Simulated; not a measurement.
**Single-point calculation of Mn$_{3}$Al**

- system: Mn$_{3}$Al (4 atoms in the cell)
- method: DFT r2SCAN, scalar-relativistic, plane waves, PAW, spin-polarised

The structure derives from a Materials Project entry. Figures and captions count atoms from 1; the log counts them from 0 in places.

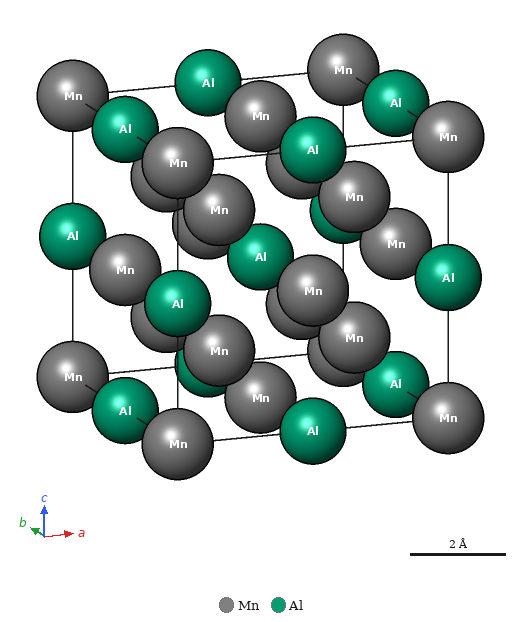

**Figure 1.** The structure (spheres-only view of the cell 4 times as large as that of the calculation, set on its symmetry axes, seen slightly off an axis).

The input
```yaml
crystal:
  lattice:
    - [0.0, 3.0690605469, 3.0690605469]
    - [3.0690605469, 0.0, 3.0690605469]
    - [3.0690605469, 3.0690605469, 0.0]
  atoms:
    - { symbol: Mn, position: [0.75, 0.75, 0.75], spin: 3.25 }
    - { symbol: Mn, position: [0.25, 0.25, 0.25], spin: 3.25 }
    - { symbol: Mn, position: [0.0, 0.0, 0.0], spin: -4.06 }
    - { symbol: Al, position: [0.5, 0.5, 0.5] }
basis:
  ecutwfc: 500
  ecutrho_ratio: 4
kpoints:
  mp_grid: { grid: [12, 12, 12] }
hamiltonian:
  xc: r2scan
scf:
  occupations: { method: gaussian, width: 0.05 }
output:
  forces: true
  stress: true
  eigenvalues: true
  populations: true
magnetization:
  spin_polarized: true
```

Command:
```bash
dft run input.yaml --threads 2 --pin off --max-ram 5120MiB --backend cpu --events-out ev --progress --plain --runs-dir out
```

Output
```
Engine: dft, x86_64-unknown-linux-gnu
Pseudopotentials: kind: paw
Pseudopotential: Mn, paw, valence charge 15, recommended cutoff 500 eV (meta_gga), Mn.paw
Pseudopotential: Al, paw, valence charge 3, recommended cutoff 500 eV (meta_gga), Al.paw
Functional definition: r2SCAN
  parameter k0 = 0.174
  parameter k1 = 0.065
  parameter a1 = 4.9479
  exchange = r2scan_x(k0 = k0, k1 = k1, a1 = a1)
  correlation = r2scan_c
Crystal: 4 atoms, lattice volume = 57.816 Å³
Basis set: ecut = 500 eV, 1459 PW (Γ), exchange–correlation on 128×128×128 points (64 copies of the dense FFT grid, shifted against one another)
Bands: 36, of which v1, the nominal top of the filled ones, is band 24 counted from 1 (23 counted from 0)
Symmetry: 48 space group operations
Space group: Fm-3m (ITA 225), of the structure as read, at distance tolerance 3.9e-5 Å
Magnetic group: BNS 225.116 (UNI 1618), of the structure as read, at distance tolerance 3.9e-5 Å
k-points: 72 of 1728
Non-local potential: Mn, projectors of the file, l = 0: 3, l = 1: 2, l = 2: 3, l = 3: 1
Non-local potential: Al, projectors of the file, l = 0: 2, l = 1: 2, l = 2: 1
PAW form: soft (Blöchl's): semilocal exchange-correlation on the pseudo side does not see the compensation charge
PAW frozen core: Mn, regenerated for the run's functional (the file was generated under x = pbe(κ = 0.804, μ = 0.2195149727645171), c = pbe(β = 0.06672455060314922))
PAW frozen core: Al, regenerated for the run's functional (the file was generated under x = pbe(κ = 0.804, μ = 0.2195149727645171), c = pbe(β = 0.06672455060314922))
PAW one-centre angular grid: Mn, 590 points (default); XC on 160 Gauss nodes
PAW one-centre angular grid: Al, 302 points (default); XC on 160 Gauss nodes
Initial density: superposition of atomic densities (chi_scale 0.1, normalization cell)
Starting moments: Σ|m| = 10.56 μB on 3 of 4 sites
Initial wavefunctions: pseudopotential atomic-orbital guess
Functional: x = r2scan, c = r2scan; τ floored in thin density (d = 2e-4 eV/Å³)
iter 1 solved again at ethr=2.63e-3 eV; its pass at ethr=3.10e-3 eV (dr2=1.26e0 eV) is discarded
SCF iter   1: F=—  HF=-12252.294592 eV  |F-HF|=—  |Δ(HF+E_count)|=         —  Δρ=4.08e-2 (↑1.96e-2 ↓4.08e-2)  dr2=1.65e0  dr2_τ=1.01e-2  dr2_m=1.21e-1  M=2.639 μB ∫|m|=10.664 μB  β_m=1.00  ethr=2.63e-3  ⟨swp⟩=2.2  Hψ=26780  notcnv=0
Mixer restart at iter 1: flushing history
preconditioner: auto → Kerker (q_TF=auto, 2.645 Å⁻¹)  [metal: Δε(μ)=0.006 eV  Ē_g=7.287 eV  σ=0.050 eV  W_gap=0.07  n_scr=14 (ndim 8)  ℏωp=23.9 eV  f_vac=0.000  D(μ)=4.61/eV (n_scr^D=58)]
spin=Collinear: Kerker preconditioning applied to the charge; magnetization (m = ρ↑ − ρ↓) channel mixes plain (no charge-response kernel on spin).
SCF iter   2: F=—  HF=-12251.897161 eV  |F-HF|=—  |Δ(HF+E_count)|=   3.97e-1  Δρ=1.63e-2 (↑1.63e-2 ↓1.55e-2)  dr2=1.87e-1  dr2_τ=4.29e-3  dr2_m=9.00e-2  M=2.713 μB ∫|m|=11.085 μB  β_m=1.00  ethr=2.63e-3  ⟨swp⟩=3.3  Hψ=10014  notcnv=0  defer=96  κ⁻¹=1.0e0(r=1)
SCF iter   3: F=—  HF=-12252.491726 eV  |F-HF|=—  |Δ(HF+E_count)|=         —  Δρ=3.67e-2 (↑3.02e-2 ↓3.67e-2)  dr2=1.94e-1  dr2_τ=8.03e-3  dr2_m=5.52e-1  M=3.853 μB ∫|m|=11.959 μB  β_m=1.00  ethr=3.90e-4  ⟨swp⟩=2.0  Hψ=7315  notcnv=0  defer=660
Mixer restart at iter 3: flushing history
SCF iter   4: F=—  HF=-12253.061989 eV  |F-HF|=—  |Δ(HF+E_count)|=   5.70e-1  Δρ=2.15e-2 (↑2.04e-2 ↓2.15e-2)  dr2=7.60e-1  dr2_τ=1.92e-3  dr2_m=2.20e-2  M=3.812 μB ∫|m|=12.027 μB  β_m=1.00  ethr=1.04e-4  ⟨swp⟩=2.7  Hψ=10163  notcnv=0  defer=660
SCF iter   5: F=—  HF=-12253.022905 eV  |F-HF|=—  |Δ(HF+E_count)|=   3.91e-2  Δρ=1.05e-2 (↑1.01e-2 ↓1.05e-2)  dr2=2.22e-1  dr2_τ=3.61e-3  dr2_m=9.13e-3  M=3.798 μB ∫|m|=11.936 μB  β_m=1.00  ethr=1.04e-4  ⟨swp⟩=3.0  Hψ=11434  notcnv=0  defer=618  κ⁻¹=1.0e0(r=1)
SCF iter   6: F=—  HF=-12253.052793 eV  |F-HF|=—  |Δ(HF+E_count)|=   2.99e-2  Δρ=3.16e-3 (↑3.16e-3 ↓3.15e-3)  dr2=4.13e-2  dr2_τ=9.89e-5  dr2_m=1.33e-4  M=3.789 μB ∫|m|=11.873 μB  β_m=1.00  ethr=1.04e-4  ⟨swp⟩=2.4  Hψ=9841  notcnv=0  defer=618  κ⁻¹=1.6e-1(r=2)
SCF iter   7: F=—  HF=-12253.051680 eV  |F-HF|=—  |Δ(HF+E_count)|=   1.11e-3  Δρ=2.02e-3 (↑2.02e-3 ↓1.98e-3)  dr2=1.32e-2  dr2_τ=1.26e-4  dr2_m=1.72e-4  M=3.785 μB ∫|m|=11.857 μB  β_m=1.00  ethr=8.60e-5  ⟨swp⟩=2.1  Hψ=7402  notcnv=0  defer=615  κ⁻¹=2.9e-3(r=3)
SCF iter   8: F=—  HF=-12253.045414 eV  |F-HF|=—  |Δ(HF+E_count)|=   6.27e-3  Δρ=9.51e-4 (↑9.36e-4 ↓9.51e-4)  dr2=1.15e-3  dr2_τ=1.55e-5  dr2_m=1.10e-5  M=3.782 μB ∫|m|=11.856 μB  β_m=1.00  ethr=2.74e-5  ⟨swp⟩=2.0  Hψ=9212  notcnv=0  defer=615  κ⁻¹=3.4e-4(r=4)
SCF iter   9: F=—  HF=-12253.047939 eV  |F-HF|=—  |Δ(HF+E_count)|=   2.53e-3  Δρ=7.16e-4 (↑7.16e-4 ↓6.44e-4)  dr2=7.43e-4  dr2_τ=6.67e-6  dr2_m=2.46e-5  M=3.779 μB ∫|m|=11.859 μB  β_m=1.00  ethr=2.39e-6  ⟨swp⟩=2.5  Hψ=9576  notcnv=0  defer=615  κ⁻¹=8.5e-5(r=5)
SCF iter  10: F=—  HF=-12253.049097 eV  |F-HF|=—  |Δ(HF+E_count)|=   1.16e-3  Δρ=4.36e-4 (↑4.36e-4 ↓4.03e-4)  dr2=3.06e-4  dr2_τ=3.14e-6  dr2_m=8.20e-6  M=3.778 μB ∫|m|=11.862 μB  β_m=1.00  ethr=1.55e-6  ⟨swp⟩=1.7  Hψ=5696  notcnv=0  defer=615  κ⁻¹=9.6e-6(r=6)
SCF iter  11: F=—  HF=-12253.049543 eV  |F-HF|=—  |Δ(HF+E_count)|=   4.46e-4  Δρ=1.37e-4 (↑1.37e-4 ↓1.29e-4)  dr2=3.45e-5  dr2_τ=4.63e-7  dr2_m=4.53e-7  M=3.777 μB ∫|m|=11.867 μB  β_m=1.00  ethr=6.38e-7  ⟨swp⟩=2.0  Hψ=7474  notcnv=0  defer=615  κ⁻¹=2.8e-6(r=7)
SCF iter  12: F=—  HF=-12253.049564 eV  |F-HF|=—  |Δ(HF+E_count)|=   2.11e-5  Δρ=7.25e-5 (↑6.10e-5 ↓7.25e-5)  dr2=4.86e-6  dr2_τ=8.30e-8  dr2_m=2.57e-7  M=3.776 μB ∫|m|=11.869 μB  β_m=1.00  ethr=7.18e-8  ⟨swp⟩=2.0  Hψ=8643  notcnv=0  defer=615  κ⁻¹=1.1e-6(r=8)
SCF iter  13: F=—  HF=-12253.049565 eV  |F-HF|=—  |Δ(HF+E_count)|=   6.64e-7  Δρ=2.54e-5 (↑1.90e-5 ↓2.54e-5)  dr2=6.36e-7  dr2_τ=1.31e-8  dr2_m=1.27e-8  M=3.776 μB ∫|m|=11.868 μB  β_m=1.00  ethr=1.01e-8  ⟨swp⟩=2.0  Hψ=7885  notcnv=0  defer=615  κ⁻¹=1.5e-6(r=8)
SCF iter  14: F=—  HF=-12253.049567 eV  |F-HF|=—  |Δ(HF+E_count)|=   2.06e-6  Δρ=1.51e-5 (↑1.51e-5 ↓1.38e-5)  dr2=2.91e-7  dr2_τ=3.34e-9  dr2_m=1.52e-8  M=3.776 μB ∫|m|=11.868 μB  β_m=1.00  ethr=1.32e-9  ⟨swp⟩=2.0  Hψ=8017  notcnv=0  defer=615  κ⁻¹=2.2e-6(r=8)
SCF iter  15: F=—  HF=-12253.049568 eV  |F-HF|=—  |Δ(HF+E_count)|=   7.41e-7  Δρ=8.84e-6 (↑8.84e-6 ↓8.12e-6)  dr2=1.08e-7  dr2_τ=1.27e-9  dr2_m=1.06e-8  M=3.776 μB ∫|m|=11.868 μB  β_m=1.00  ethr=6.07e-10  ⟨swp⟩=2.4  Hψ=8146  notcnv=0  defer=615  κ⁻¹=6.4e-7(r=8)
SCF iter  16: F=—  HF=-12253.049568 eV  |F-HF|=—  |Δ(HF+E_count)|=   7.59e-8  Δρ=5.34e-6 (↑5.34e-6 ↓4.33e-6)  dr2=3.82e-8  dr2_τ=4.23e-10  dr2_m=1.13e-9  M=3.776 μB ∫|m|=11.868 μB  β_m=1.00  ethr=2.25e-10  ⟨swp⟩=2.0  Hψ=8299  notcnv=0  defer=615  κ⁻¹=5.5e-6(r=8)
SCF iter  17: F=-12253.049568 eV  HF=-12253.049568 eV  |F-HF|=7.74e-9  |Δ(HF+E_count)|=   1.03e-7  Δρ=2.77e-6 (↑2.77e-6 ↓1.83e-6)  dr2=6.94e-9  dr2_τ=1.27e-10  dr2_m=9.89e-10  M=3.776 μB ∫|m|=11.868 μB  ethr=7.95e-11  ⟨swp⟩=7.8  Hψ=21508  notcnv=0
SCF 1 converged in 17 iterations: F = -12253.049568 eV  dr2 = 6.94e-9
  greatest PAW one-centre occupation: 1.003 electrons in one spin orbital (limit 2), on the Mn atom at site 1 (counted from 0), in its partial waves of l = 1
```

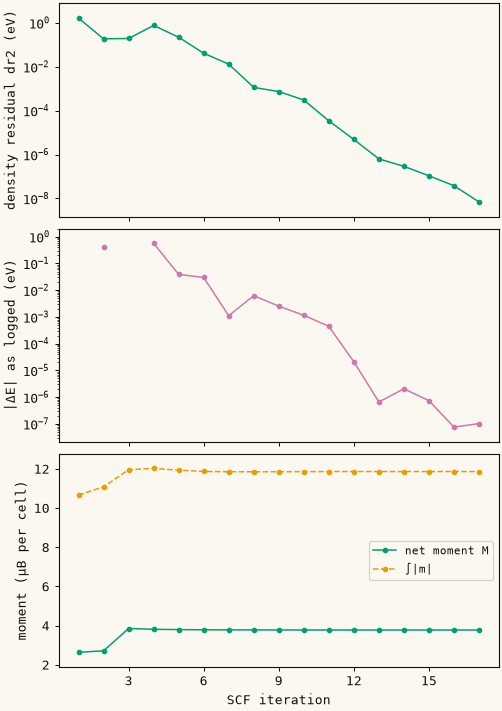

**Figure 2.** Convergence of the self-consistent field: density residual dr2, size of the energy change and magnetic moment against the SCF iteration. The residual comes down, with one marked jump up, by a factor of about 4, at step 4. The net moment goes from 2.6 to 3.8 μB per cell.

```
WARN: an SCF from ferrimagnetic starting moments (-3.72, 3.72, -4.06, 0.00 Bohr magnetons, atom by atom) was not made, by what the run has read of turns of its moments that order reads lower: the deck asks for what bars it, or types moments that do (magnetization.spin_polarized, in the input reference, names some of the keys), or the run goes by scf.lower_state_search: light, the default, which as a rule tries one only behind a close that has lost an order of both signs, or on which an open d or half-filled 4f shell of a PAW file has lost a moment that was set nearer to Hund's than to what is left; or, under a Hubbard U, one that names an f shell that the input leaves bare beside given moments, or a larger moment for a shell of low spin that is given one. standard, with a start from the atoms, tries one behind each close (in a relaxation, ahead of its steps or at their end). To set out from that order, type those moments (crystal.atoms[].spin; where shells were raised to Hund's moment, beside crystal.symmetry.detect: false) under scf.lower_state_search: light. The bands of the close that named these starting moments, or of the one ahead of a search that led to it (under cold or Methfessel-Paxton smearing those of the Gaussian ahead of it) read a cost of -398.59 meV for the turn to them, carried on from a small turn (-398.59 by the pairs of d shells alone)
this state was not tested for a lower state beside it, because the mixer in use, unlike msr1, does not test its closes by its own steps (another_mixer; see scf.mixing.algorithm and scf.lower_state_search)
SCF converged after 17 iterations
Magnetization: 3.7762 μB (25.8881 up, 22.1119 down)
Absolute magnetization: 11.8684 μB (∫|ρ↑−ρ↓|, with the PAW one-centre terms)
Spin contamination: 3.7206 ħ² per cell (⟨S²⟩ above its minimum at these occupations)
Per-site moments (μB) at R_I (Å): [(3.7163114138986697, 1.0963773147392843), (3.71631141389867, 1.0963773147392846), (-3.655387243692796, 1.0963773147392843), (-0.08145094704269325, 1.0963773147392846)]
Free energy (F): -12253.049568 eV
Harris-Foulkes:  -12253.049568 eV  (|F-HF|=7.74e-9)
Internal energy: -12253.046569 eV  (E = F + TS)
E sigma→0 (E₀):  -12253.048069 eV
Entropy (-TS):   -0.002998 eV (-0.750 meV/atom)
Fermi energy:    13.812669 eV
--- Per-component energies (eV) ---
  E_band       = -820.522221
  E_kinetic    = 926.828435
  E_local      = -6479.171353  (includes V_loc(G=0)·N_el)
  E_nonlocal   = 752.473891
  E_hartree    = 2707.389473
  E_xc         = -363.460063
  E_vxc        = -512.492516  (∫ρ·V_xc dr)
  E_paw        = -4411.577543  (= ΣΔE_a)
  E_vpaw       = -957.495390  (= ΣTr[D̂ρ^β])
  E_aug_tail   = -0.000014  (compensation charges beyond the density's cutoff)
  E_vtau       = 34.549994  (kinetic-family band-sum trace: ∫τ·v_τ [+ j·A + Jᵃ·Aᵃ] dr)
  E_ewald      = -5384.620157
  E_core_change = -0.909237  (= ΣΔE_core)
  E_smearing   = -0.002998  (= −TS)
  E_closure    = 0.000000  (closes the sum)
  Σ components = -12253.049568   (vs F -12253.049568, Δ=0.00e0)
--- Forces (eV/Å), atoms counted from 1 ---
  atom   1  Mn    -0.00000000    -0.00000000     0.00000000
  atom   2  Mn    -0.00000000    -0.00000000     0.00000000
  atom   3  Mn    -0.00000000     0.00000000     0.00000000
  atom   4  Al     0.00000000     0.00000000     0.00000000
  max |Σ_I F_I| component: 9.25e-18 eV/Å
--- Stress (GPa, compression-positive) ---
        1.689028       0.000000       0.000000
       -0.000000       1.689028      -0.000000
       -0.000000       0.000000       1.689028
  P = ⅓ Tr σ = 1.6890 GPa (16.890 kbar)
--- Band table (eV; the first three rows and the last of 144) ---
  k-point 0 ↑: bands = ["-71.3196", "-71.3099", "-66.3251", "-38.8044", "-38.8044", "-38.8044", "-38.7698", "-38.7698", "-38.7698", "-33.8046", "-33.8046", "-33.8046", "3.8979", "9.0895", "9.0895", "9.0895", "9.1213", "9.1213", "10.9339", "10.9339", "10.9339", "11.4560", "11.4560", "13.1290", "13.1290", "13.1290", "15.4498", "15.4498", "17.9586", "17.9586", "17.9586", "19.0734", "19.1461", "19.1461", "19.1461", "21.1354"]
  k-point 1 ↑: bands = ["-71.3194", "-71.3101", "-66.3251", "-38.8039", "-38.8038", "-38.8038", "-38.7704", "-38.7704", "-38.7703", "-33.8046", "-33.8045", "-33.8045", "3.9891", "9.0595", "9.0727", "9.0727", "9.1914", "9.1914", "10.9125", "10.9125", "10.9312", "11.3686", "11.3686", "12.8859", "13.2100", "13.2100", "15.3928", "15.3928", "17.4530", "17.9680", "17.9680", "18.7190", "19.1225", "19.1225", "19.6190", "21.0948"]
  k-point 2 ↑: bands = ["-71.3189", "-71.3106", "-66.3251", "-38.8026", "-38.8021", "-38.8021", "-38.7722", "-38.7722", "-38.7719", "-33.8049", "-33.8044", "-33.8044", "4.2594", "8.9699", "9.0989", "9.0989", "9.3203", "9.3203", "10.8461", "10.8461", "10.9102", "11.1566", "11.1566", "12.2461", "13.3994", "13.3994", "15.2660", "15.2660", "16.7182", "17.9562", "17.9562", "18.1449", "18.9568", "18.9568", "20.4138", "21.1459"]
  k-point 71 ↓: bands = ["-71.3381", "-66.1661", "-66.1661", "-38.8039", "-38.8029", "-38.8029", "-33.6837", "-33.6811", "-33.6529", "-33.6529", "-33.6255", "-33.6254", "7.2563", "8.9731", "8.9731", "9.2146", "10.1400", "10.3955", "10.8211", "10.8211", "11.2690", "13.7941", "13.9674", "14.1846", "14.1846", "15.0483", "15.0483", "15.2220", "15.8632", "16.8435", "16.8435", "20.5732", "21.0978", "21.2454", "21.2454", "25.6997"]
--- Löwdin populations: 4 sites ---
  site symbol       q [e]    m [muB]
     0     Mn     14.3049     3.9387
     1     Mn     14.3049     3.9387
     2     Mn     14.3872    -3.9003
     3     Al      4.3790    -0.1449
  spilling = 0.013001 (of n_electrons = 48.000000)
```

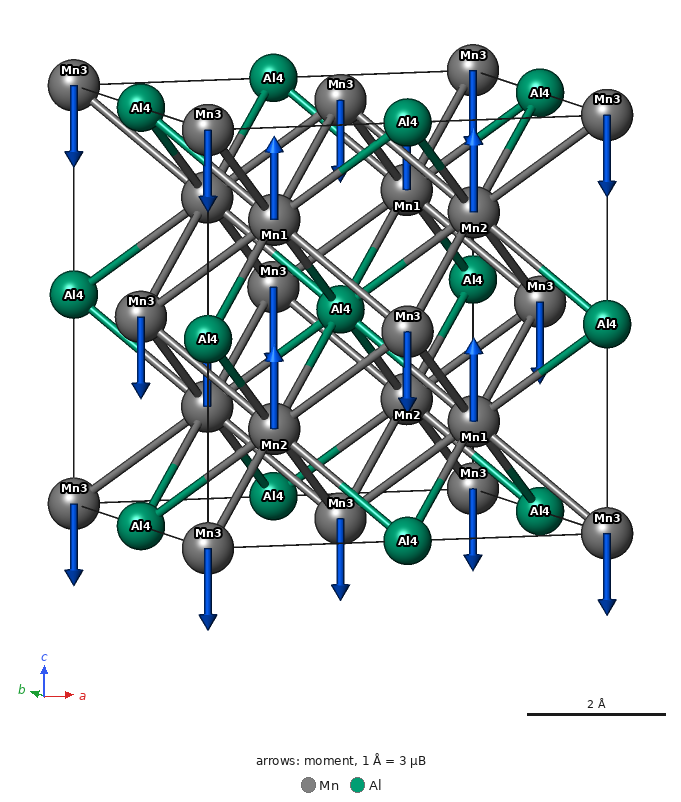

**Figure 3.** Magnetic moments of the sites as blue arrows (ball-and-stick view of the cell 4 times as large as that of the calculation, set on its symmetry axes, seen slightly off an axis; atoms are numbered from 1 in the order of the input); small moments hardly show. The run is collinear, so the axis drawn is arbitrary. Site moments: Mn1, Mn2 (3.72 μB); Mn3 (−3.66 μB); Al4 (−0.08 μB). They are counted near the atoms and needn't add up to the moment of the cell.

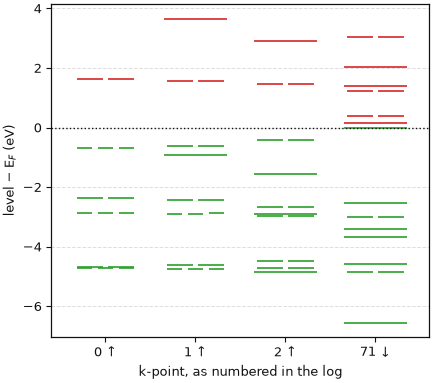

**Figure 4.** Kohn–Sham levels near the Fermi level (dotted) at the few k-points that the log prints; levels within 0.02 eV of each other stand side by side. The system is metallic on the full mesh.

Summary

```json
{"quantity": "outcome", "value": "converged"}
{"quantity": "space group (tolerance 0.01 Å)", "value": "Fm-3m (225)"}
{"quantity": "electrons treated", "value": "48"}
{"quantity": "free energy", "value": "−12253.0496 eV"}
{"quantity": "Fermi energy", "value": "13.813 eV"}
{"quantity": "gap on the k-point mesh", "value": "none (metallic)"}
{"quantity": "net moment of the cell", "value": "3.78 μB"}
{"quantity": "integrated absolute moment", "value": "11.87 μB"}
{"quantity": "pressure", "value": "1.69 GPa"}
{"quantity": "largest force (length of the vector)", "value": "under 0.001 eV/Å"}
{"quantity": "hardware", "value": "2 threads of AMD EPYC (Zen 5), 32 GiB of memory available, shared host"}
{"quantity": "wall time", "value": "13 s (CPU time 25 s)"}
{"quantity": "peak memory", "value": "0.78 GiB"}
```

The electronic state found may not be the lowest one. The program warns: another magnetic order may lie lower; the state was not tested for a lower one.
